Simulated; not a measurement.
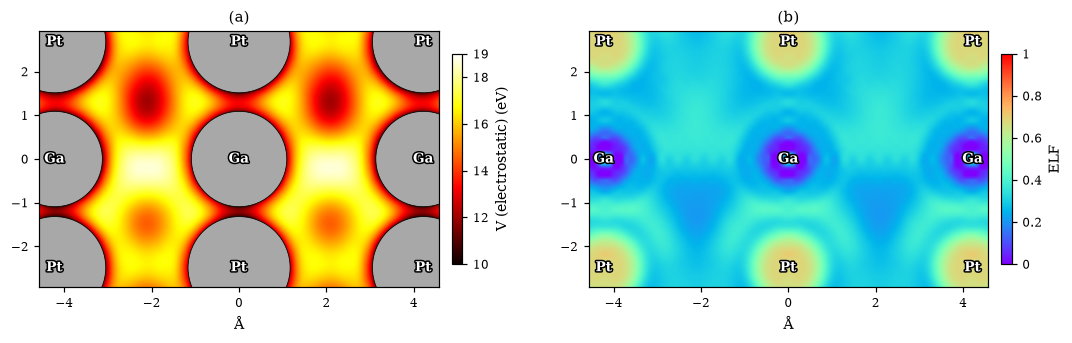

Ga$_{3}$Pt$_{2}$. (a) electrostatic potential energy of an electron; (b) electron localisation function on the (100) plane of the conventional cell. Grey discs cover the atomic cores in the potential map.

Space group P-3m1; computed pressure about 3 GPa in this cell; computed without spin polarisation.

Computed with DFT PBEsol, scalar-relativistic, plane waves, PAW.

In a PAW calculation such maps are meaningful between the atoms, not at the nuclei.

The calculation's input:

```
crystal:
  lattice:
    - [4.2200012107, 0.0, 0.0]
    - [-2.1100006054, 3.6546282525, 0.0]
    - [0.0, 0.0, 5.17]
  atoms:
    - { symbol: Ga, position: [0.0, 0.0, 0.0] }
    - { symbol: Ga, position: [0.3333333333, 0.6666666667, 0.633] }
    - { symbol: Ga, position: [0.6666666667, 0.3333333333, 0.367] }
    - { symbol: Pt, position: [0.3333333333, 0.6666666667, 0.16] }
    - { symbol: Pt, position: [0.6666666667, 0.3333333333, 0.84] }
basis:
  ecutwfc: 420
kpoints:
  mp_grid: { grid: [12, 12, 8] }
hamiltonian:
  xc: pbesol
scf:
  occupations: { method: gaussian, width: 0.1 }
output:
  forces: true
  stress: true
  eigenvalues: true
  write_density: true
  write_potential: true
  elf: true
  volumetric_format: npy
relax:
  adjacent_minimum: "off"
  f_tol: 0.01
  max_steps: 40
```

Launched as:

```sh
dft run input.yaml --threads 1 --pin off --max-ram 2560MiB --backend cpu --events-out ev --progress --plain --runs-dir out
```

Below, planes, directions and counts refer to the conventional cell (a = 4.22 Å, b = 4.22 Å, c = 5.17 Å, α = 90.00°, β = 90.00°, γ = 120.00°).

The fields are those of the run's last geometry, not of the input's.

> What do the fields say about this system?

- Atoms in the plane: Ga and Pt.
- Ga–Pt (2.49 Å): the ELF is about 0.40 at the midpoint.
- Ga–Pt (2.68 Å): the ELF is about 0.30 at the midpoint: no localised pair shows between them.
- The features right at Ga and Pt lie inside the PAW spheres, where the map follows smoothed inner orbitals and isn't to be read closely.
- Outside the cores the potential energy rises away from the atoms and is highest about 1.7 Å from the nearest atoms; its zero is arbitrary.

Time and hardware: the PBEsol relaxation behind this (5 atoms in its input) took 1.9 min of wall time on one thread of Arm Neoverse V1, with a peak memory of 0.59 GiB. The host was shared, so the time is rough. The program was a development build.
